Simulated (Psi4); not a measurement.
**ClF (SMILES FCl) at BHLYP/cc-pVTZ**

Aim: the energy change on altering one bond length of ClF at BHLYP/cc-pVTZ, from 2 runs. 

The results are computed with Psi4 1.11.

2 further runs of the same task are left out: 1 that didn't finish, 1 set aside as unsound or not needed.

**The experiment to reproduce.**

NIST CCCBDB quotes, for the gas: dipole moment 0.88 D.

The runs below are set against these values where they give the same quantity.

## Step 1: The structure to begin with

The species is ClF (2 atoms), meant as a singlet with charge 0. As SMILES, `FCl`. Geometry: relaxed at PBE0-D4/def2-TZVP.

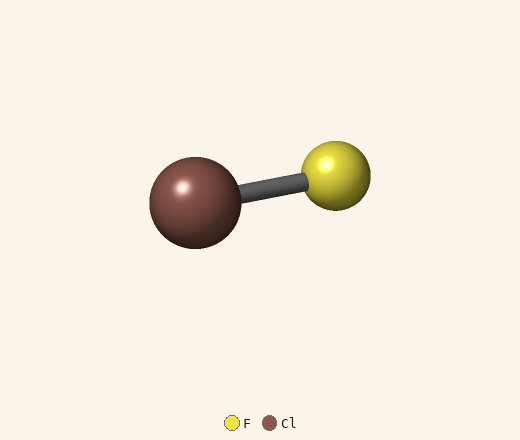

The structure, seen from a chosen angle (fluorine yellow, chlorine brown).

## Step 2: The energy at BHLYP/cc-pVTZ

Contents of clf.json:

```json
{
  "schema_name": "qcschema_input",
  "schema_version": 1,
  "molecule": {
    "schema_name": "qcschema_molecule",
    "schema_version": 2,
    "symbols": ["F", "Cl"],
    "geometry": [0.0, 0.0, 0.05912953, 0.0, 0.0, 3.11986224],
    "molecular_charge": 0,
    "molecular_multiplicity": 1,
    "fix_symmetry": "c1",
    "fix_com": true,
    "fix_orientation": true
  },
  "driver": "energy",
  "model": {
    "method": "bhhlyp",
    "basis": "cc-pVTZ"
  },
  "keywords": {
    "puream": true,
    "e_convergence": 1e-09,
    "d_convergence": 1e-08,
    "scf_type": "pk",
    "dft_radial_points": 99,
    "dft_spherical_points": 590,
    "scf_properties": ["MAYER_INDICES", "QUADRUPOLE", "LOWDIN_CHARGES"]
  }
}
```

On the command line:

```
$ psi4 --qcschema clf.json -n 1 --memory 1600MB
```

stdout:

```text
[...]
  Running in c1 symmetry.
[...]
  Nuclear repulsion =   49.988030480453162
[...]
  Multiplicity = 1
[...]
  Nalpha       = 13
  Nbeta        = 13
[...]
    Number of basis functions: 64
[...]
   @RKS iter   1:  -559.95618700895272   -1.93676e-01   3.97678e-03 ADIIS/DIIS
[...]
   @RKS iter   9:  -559.97455134485620   -1.33014e-11   5.53950e-09 DIIS
[...]
    Orbital Energies [Eh]
    ---------------------
    Doubly Occupied:
       1A   -102.908030     2A    -25.361061     3A     -9.970970
       4A     -7.626696     5A     -7.613733     6A     -7.613733
       7A     -1.404800     8A     -0.946941     9A     -0.609345
      10A     -0.588492    11A     -0.588492    12A     -0.400885
      13A     -0.400885
[...]
  @RKS Final Energy:  -559.97455134485620
   => Energetics <=
    Nuclear Repulsion Energy =             49.9880304804531619
    One-Electron Energy =                -873.6478756443387965
    Two-Electron Energy =                 283.5426176032987087
    DFT Exchange-Correlation Energy =     -19.8573237842693331
    Empirical Dispersion Energy =           0.0000000000000000
    VV10 Nonlocal Energy =                  0.0000000000000000
    Total Energy =                       -559.9745513448561951
[...]
 Multipole Moments:
 ------------------------------------------------------------------------------------
     Multipole            Electronic (a.u.)      Nuclear  (a.u.)        Total (a.u.)
 ------------------------------------------------------------------------------------
 L = 1.  Multiply by 2.5417464519 to convert [e a0] to [Debye]
 Dipole X            :          0.0000000            0.0000000            0.0000000
 Dipole Y            :          0.0000000            0.0000000            0.0000000
 Dipole Z            :        -53.1640547           53.5698238            0.4057691
 Magnitude           :                                                    0.4057691
 L = 2.  Multiply by 1.3450342976 to convert [e a0^2] to [Debye ang]
 Quadrupole XX       :        -12.8652699            0.0000000          -12.8652699
 Quadrupole XY       :          0.0000000            0.0000000            0.0000000
[...]
```

The result, in JSON:

```text
{
 "driver": "energy",
 "model": {
  "method": "bhhlyp",
  "basis": "cc-pVTZ"
 },
 "success": true,
 "return_result": -559.9745513448562,
 "properties": {
  "calcinfo_nbasis": 64,
  "calcinfo_nmo": 64,
  "calcinfo_nalpha": 13,
  "calcinfo_nbeta": 13,
  "calcinfo_natom": 2,
  "nuclear_repulsion_energy": 49.98803048045316,
  "return_energy": -559.9745513448562,
  "scf_one_electron_energy": -873.6478756443388,
  "scf_two_electron_energy": 283.5426176032987,
  "scf_xc_energy": -19.857323784269333,
  "scf_dipole_moment": [5.714680852839067e-15, 4.728632050847408e-15, 0.4057691370943175],
  "scf_total_energy": -559.9745513448562,
  "scf_iterations": 9
 }
}
```

It took 6.6 s on 1 thread of AMD EPYC 7R43 (Zen 3), shared host; peak memory 0.62 GiB.

## Step 3: The distorted shape at the same level

Contents of clf.json:

```json
{
 "schema_name": "qcschema_input",
 "schema_version": 1,
 "molecule": {
  "schema_name": "qcschema_molecule",
  "schema_version": 2,
  "symbols": ["F", "Cl"],
  "geometry": [0.0, 0.0, -0.85914509, 0.0, 0.0, 3.11986224],
  "molecular_charge": 0,
  "molecular_multiplicity": 1,
  "fix_symmetry": "c1"
 },
 "driver": "energy",
 "model": {
  "method": "bhhlyp",
  "basis": "cc-pVTZ"
 },
 "keywords": {
  "reference": "rks",
  "puream": true,
  "e_convergence": 1e-09,
  "d_convergence": 1e-08,
  "scf_type": "pk",
  "dft_radial_points": 99,
  "dft_spherical_points": 590,
  "scf_properties": ["WIBERG_LOWDIN_INDICES", "MAYER_INDICES", "LOWDIN_CHARGES"]
 }
}
```

On the command line:

```
$ psi4 --qcschema clf.json -n 1 --memory 1600MB
```

stdout:

```text
[...]
  Running in c1 symmetry.
[...]
  Nuclear repulsion =   38.451801494922101
[...]
  Multiplicity = 1
[...]
  Nalpha       = 13
  Nbeta        = 13
[...]
    Number of basis functions: 64
[...]
   @RKS iter   1:  -559.84820664443589   -4.74862e-01   5.81034e-03 ADIIS/DIIS
[...]
   @RKS iter  10:  -559.90706034416019   -1.53477e-11   7.22157e-09 DIIS
[...]
    Orbital Energies [Eh]
    ---------------------
    Doubly Occupied:
       1A   -102.936903     2A    -25.352304     3A     -9.996873
       4A     -7.652773     5A     -7.639617     6A     -7.639617
       7A     -1.312318     8A     -0.968358     9A     -0.527582
      10A     -0.527582    11A     -0.519170    12A     -0.441852
      13A     -0.441852
[...]
  @RKS Final Energy:  -559.90706034416019
   => Energetics <=
    Nuclear Repulsion Energy =             38.4518014949221012
    One-Electron Energy =                -850.6455305749229865
    Two-Electron Energy =                 272.0695595143269543
    DFT Exchange-Correlation Energy =     -19.7828907784860988
    Empirical Dispersion Energy =           0.0000000000000000
    VV10 Nonlocal Energy =                  0.0000000000000000
    Total Energy =                       -559.9070603441601861
[...]
 Multipole Moments:
 ------------------------------------------------------------------------------------
     Multipole            Electronic (a.u.)      Nuclear  (a.u.)        Total (a.u.)
 ------------------------------------------------------------------------------------
 L = 1.  Multiply by 2.5417464519 to convert [e a0] to [Debye]
 Dipole X            :          0.0000000            0.0000000            0.0000000
 Dipole Y            :         -0.0000000            0.0000000           -0.0000000
 Dipole Z            :          0.1767370            0.6085072            0.7852442
 Magnitude           :                                                    0.7852442
[...]
```

The result, in JSON:

```text
{
 "driver": "energy",
 "model": {
  "method": "bhhlyp",
  "basis": "cc-pVTZ"
 },
 "success": true,
 "return_result": -559.9070603441602,
 "properties": {
  "calcinfo_nbasis": 64,
  "calcinfo_nmo": 64,
  "calcinfo_nalpha": 13,
  "calcinfo_nbeta": 13,
  "calcinfo_natom": 2,
  "nuclear_repulsion_energy": 38.4518014949221,
  "return_energy": -559.9070603441602,
  "scf_one_electron_energy": -850.645530574923,
  "scf_two_electron_energy": 272.06955951432695,
  "scf_xc_energy": -19.7828907784861,
  "scf_dipole_moment": [1.8800499208607745e-15, -2.954736740111956e-15, 0.7852442077198063],
  "scf_total_energy": -559.9070603441602,
  "scf_iterations": 10
 }
}
```

Wall time 7.8 s (1 thread of AMD EPYC 7R43 (Zen 3), shared host); peak memory 0.61 GiB.

## Step 4: Outcome

Level: BHLYP/cc-pVTZ.

```
                                                          quantity          value
                                         first shape: total energy  -559.97455 Eh
                                        first shape: dipole moment         1.03 D
                                          first shape: HOMO energy      -10.91 eV
                                          first shape: LUMO energy       -1.48 eV
                                        first shape: HOMO–LUMO gap        9.43 eV
                                     distorted shape: total energy  -559.90706 Eh
                                    distorted shape: dipole moment         2.00 D
                                      distorted shape: HOMO energy      -12.02 eV
                                      distorted shape: LUMO energy       -5.54 eV
                                    distorted shape: HOMO–LUMO gap        6.49 eV
energy change with the F1–Cl2 bond stretched from 1.620 to 2.106 Å       1.837 eV
```

**Reading.** With the F1–Cl2 bond stretched from 1.620 to 2.106 Å the energy rises by 1.84 eV (42 kcal/mol). The first shape isn't relaxed at this level, so the change isn't measured from a minimum. The measured dipole moment is 0.88 D (NIST CCCBDB); the computed value is 0.15 D (17 %) too high.
